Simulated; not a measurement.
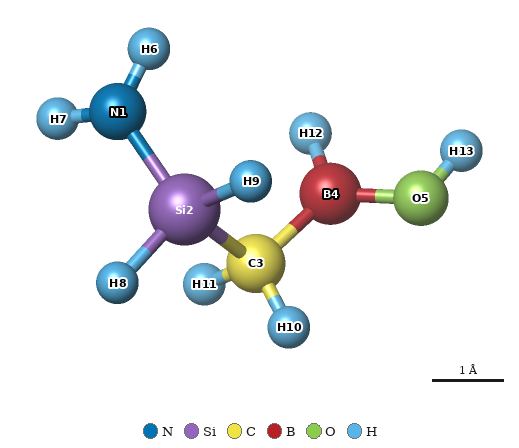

Figure 1. The structure as given in the input (ball-and-stick view, seen at a tilt; atoms are numbered from 1 in the order of the input).

CH8BNOSi: single-point calculation

CH8BNOSi, SMILES N[SiH2]CBO, computed with RKS B97M-V/aug-pcseg-2.

The geometry comes from this level: PBE0-D4/def2-TZVP. Figures and captions count atoms from 1; the log counts them from 0 in places.

### The input
```yaml
crystal:
  periodic: [false, false, false]
  atoms:
    - {symbol: N, position_ang: [-2.146258, 0.231629, -0.305981]}
    - {symbol: Si, position_ang: [-0.972874, -0.660712, 0.580019]}
    - {symbol: C, position_ang: [0.745816, -0.784629, -0.184171]}
    - {symbol: B, position_ang: [1.414969, 0.602026, -0.339946]}
    - {symbol: O, position_ang: [2.272811, 1.034242, 0.622744]}
    - {symbol: H, position_ang: [-2.084697, 1.234344, -0.374250]}
    - {symbol: H, position_ang: [-2.562757, -0.159807, -1.134881]}
    - {symbol: H, position_ang: [-1.507959, -2.041402, 0.724744]}
    - {symbol: H, position_ang: [-0.844837, -0.019607, 1.915845]}
    - {symbol: H, position_ang: [1.323132, -1.444552, 0.474013]}
    - {symbol: H, position_ang: [0.604659, -1.276940, -1.152432]}
    - {symbol: H, position_ang: [1.169119, 1.333232, -1.267928]}
    - {symbol: H, position_ang: [2.609276, 1.917278, 0.457125]}
basis:
  gaussian: {orbitals: aug-pcseg-2}
hamiltonian: {xc: {name: B97M-V}}
output: {forces: true}
```

Launched with:
```bash
dft run in.yaml --threads 4 --pin off --events-out ev --progress --plain --max-ram 10444MiB
```

### What the program printed
```
Functional definition: B97M-V
  name "B97M-V"
  cite "Mardirossian & Head-Gordon, J. Chem. Phys. 142, 074111 (2015) doi:10.1063/1.4907719"
  cite "Becke, J. Chem. Phys. 107, 8554 (1997) doi:10.1063/1.475007"
  cite "Vydrov & Van Voorhis, J. Chem. Phys. 133, 244103 (2010) doi:10.1063/1.3521275"
  # Of w^i u^j: cxij and so on, Table III.
  parameter cx00 = 1.000
  parameter cx01 = 1.308
  parameter cx02 = 1.901
  parameter cx10 = 0.416
  parameter cx11 = 3.070
  parameter css00 = 1.000
  parameter css02 = -1.855
  parameter css10 = -5.668
  parameter css32 = -20.497
  parameter css42 = -20.364
  parameter cos00 = 1.000
  parameter cos01 = 1.573
  parameter cos03 = -6.298
  parameter cos10 = 2.535
  parameter cos32 = -6.427
  parameter b = 6.0
  parameter c = 0.01
  gx(w, u) = cx00 + cx01*u + cx02*u^2 + (cx10 + cx11*u)*w
  gss(w, u) = css00 + css02*u^2 + css10*w + (css32*w^3 + css42*w^4)*u^2
  gos(w, u) = cos00 + cos01*u + cos03*u^3 + cos10*w + cos32*w^3*u^2
  exchange = spin_sum(e_x_unif_s*gx(b97_w, b97_u_x))
  correlation = spin_sum(e_c_pw_mod_same_spin*gss(b97_w, b97_u_same))
      + integral(e_c_pw_mod_opposite_spin*gos(b97_w_opposite, b97_u_opposite)) + vv10(b, c)
1605 factors; their error is unknown
mean field evaluation 1: about -13243.1985 eV, gradient 9.3e1 eV
mean field evaluation 2: about -13202.2306 eV, gradient 1.5e2 eV
mean field evaluation 4: about -13260.2446 eV, gradient 1.4e1 eV
mean field evaluation 8: about -13260.6963 eV, gradient 9.8e-2 eV
mean field evaluation 16: about -13260.6443 eV, gradient 3.3e-4 eV
mean field -13260.64427298 eV, -487.3196886445 hartree, gradient 7.2e-5 eV, S^2 0.000000; 0 other end points of the search recorded, 0 dependent functions left out
the calculation of the forces begins
reference -13260.64440285 eV, -487.3196934171 hartree; 24, 24 occupied and 394, 394 virtual orbitals, 1605 factors
Total energy: -13260.64440285 eV, -487.3196934171 hartree
Atom 0 at    -2.146258     0.231629    -0.305981 Å, force     0.028621     0.015167    -0.037489 eV/Å
Atom 1 at    -0.972874    -0.660712     0.580019 Å, force    -0.005324     0.005716    -0.073848 eV/Å
Atom 2 at     0.745816    -0.784629    -0.184171 Å, force     0.007023    -0.006899    -0.004755 eV/Å
Atom 3 at     1.414969     0.602026    -0.339946 Å, force     0.014248    -0.038443    -0.017500 eV/Å
Atom 4 at     2.272811     1.034242     0.622744 Å, force     0.015710     0.180797    -0.113475 eV/Å
Atom 5 at    -2.084697     1.234344    -0.374250 Å, force    -0.030551    -0.237918    -0.038924 eV/Å
Atom 6 at    -2.562757    -0.159807    -1.134881 Å, force     0.099776     0.140455     0.170887 eV/Å
Atom 7 at    -1.507959    -2.041402     0.724744 Å, force     0.022717     0.087830    -0.001420 eV/Å
Atom 8 at    -0.844837    -0.019607     1.915845 Å, force    -0.010291    -0.034790    -0.082185 eV/Å
Atom 9 at     1.323132    -1.444552     0.474013 Å, force    -0.092339     0.113539    -0.130681 eV/Å
Atom 10 at     0.604659    -1.276940    -1.152432 Å, force     0.033453     0.077005     0.190958 eV/Å
Atom 11 at     1.169119     1.333232    -1.267928 Å, force     0.007345    -0.071492     0.090843 eV/Å
Atom 12 at     2.609276     1.917278     0.457125 Å, force    -0.090387    -0.230966     0.047588 eV/Å
Dipole moment:     0.084972     0.265274    -0.338246 e Å
```

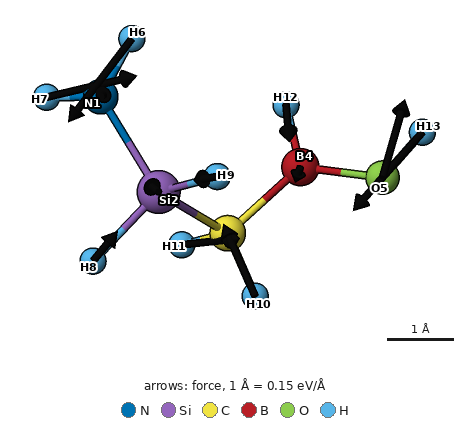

Figure 2. Forces on the atoms as black arrows (ball-and-stick view, seen at a tilt; atoms are numbered from 1 in the order of the input); the smallest are left out. The largest act on H13 (0.25 eV/Å); H6, H7 (0.24 eV/Å); O5 (0.21 eV/Å); H11 (0.21 eV/Å), among others. The geometry is not a stationary point of this energy.

### Key numbers

```tsv
quantity	value
outcome	converged
total energy	−13260.6444 eV
SCF solution under orbital rotations	stable
largest force (length of the vector)	0.253 eV/Å
dipole moment	2.10 D
hardware	4 threads of Arm Neoverse V2, 23 GiB of memory available, shared host
wall time	24 s (CPU time 90 s)
peak memory	0.93 GiB
```
